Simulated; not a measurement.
# Single-point calculation of Si2NH6Br

The run: single-point calculation of Si2NH6Br, multiplicity 7, SMILES N[SiH]([SiH3])Br. Method and program: UKS BLYP-d4/aug-cc-pVTZ.

Some settings of this run were made unusual or wrong on purpose. The geometry comes from this level: PBE0-D4/def2-TZVP.

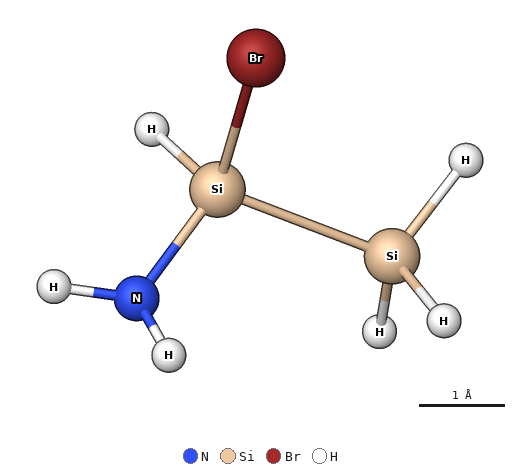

The structure (ball-and-stick view, seen at a tilt).

Input:
```yaml
crystal:
  periodic: [false, false, false]
  atoms:
    - {symbol: N, position_ang: [-0.486369, 1.721578, 0.103997]}
    - {symbol: Si, position_ang: [-0.488508, 0.105561, 0.652633]}
    - {symbol: Si, position_ang: [1.071060, -1.148338, -0.550846]}
    - {symbol: Br, position_ang: [-2.453904, -0.971670, 0.391630]}
    - {symbol: H, position_ang: [-0.524113, 1.921234, -0.883133]}
    - {symbol: H, position_ang: [-0.965545, 2.433061, 0.633970]}
    - {symbol: H, position_ang: [-0.265753, 0.138111, 2.117458]}
    - {symbol: H, position_ang: [0.972424, -2.578726, -0.163682]}
    - {symbol: H, position_ang: [0.770189, -1.010897, -2.001992]}
    - {symbol: H, position_ang: [2.453618, -0.660914, -0.297037]}
basis:
  gaussian: {orbitals: aug-cc-pVTZ}
magnetization: {spin_polarized: true, initial_magnetization: 6}
hamiltonian: {xc: {name: BLYP}, dispersion: d4}
```

Hardware: 4 threads of Intel Xeon @ 2.80GHz, 23 GiB of memory available, shared host.

Command:
```bash
dft run in.yaml --threads 4 --pin off --events-out ev --progress --plain --max-ram 10444MiB
```

Log:
```
Functional definition: BLYP
  name "BLYP"
  cite "Becke, Phys. Rev. A 38, 3098 (1988) doi:10.1103/PhysRevA.38.3098"
  cite "Lee, Yang & Parr, Phys. Rev. B 37, 785 (1988) doi:10.1103/PhysRevB.37.785"
  parameter beta = 0.0042
  parameter a = 0.04918
  parameter b = 0.132
  parameter c = 0.2533
  parameter d = 0.349
  exchange = b88_x(beta = beta)
  correlation = lyp_c(a = a, b = b, c = c, d = d)
1696 factors; their error is unknown
mean field evaluation 1: about -87338.5139 eV, gradient 7.4e1 eV
mean field evaluation 2: about -86638.5114 eV, gradient 2.9e2 eV
mean field evaluation 4: about -87362.3953 eV, gradient 3.5e1 eV
mean field evaluation 8: about -87375.1170 eV, gradient 8.1e0 eV
mean field evaluation 16: about -87375.6051 eV, gradient 4.8e0 eV
mean field evaluation 32: about -87375.8185 eV, gradient 9.2e-6 eV
mean field evaluation 64: about -87375.7861 eV, gradient 4.9e-1 eV
mean field evaluation 96: about -87374.9060 eV, gradient 3.1e0 eV
mean field evaluation 128: about -87375.7501 eV, gradient 1.6e0 eV
mean field evaluation 160: about -87375.7829 eV, gradient 1.4e-1 eV
mean field -87375.81846491 eV, -3211.0021031285 hartree, gradient 1.0e-5 eV, S^2 12.006488; 10 other end points of the search recorded, 0 dependent functions left out
reference -87375.81881412 eV, -3211.0021159616 hartree; 41, 35 occupied and 302, 308 virtual orbitals, 1696 factors
Total energy: -87376.36417235 eV, -3211.0221575069 hartree
```

Outcome:

| quantity | value |
| --- | --- |
| outcome | converged |
| total energy | −87376.3642 eV |
| mean-field energy | −87375.8188 eV |
| dispersion energy | −0.5454 eV |
| ⟨S²⟩ | 12.006 |
| SCF solution under orbital rotations | stable |
| wall time | 62 s (CPU time 3.8 min) |
| peak memory | 2.1 GiB |

Diagnosis:

The input was spoiled on purpose: spin. The program still converged, but the numbers can't be taken as results for the intended system.
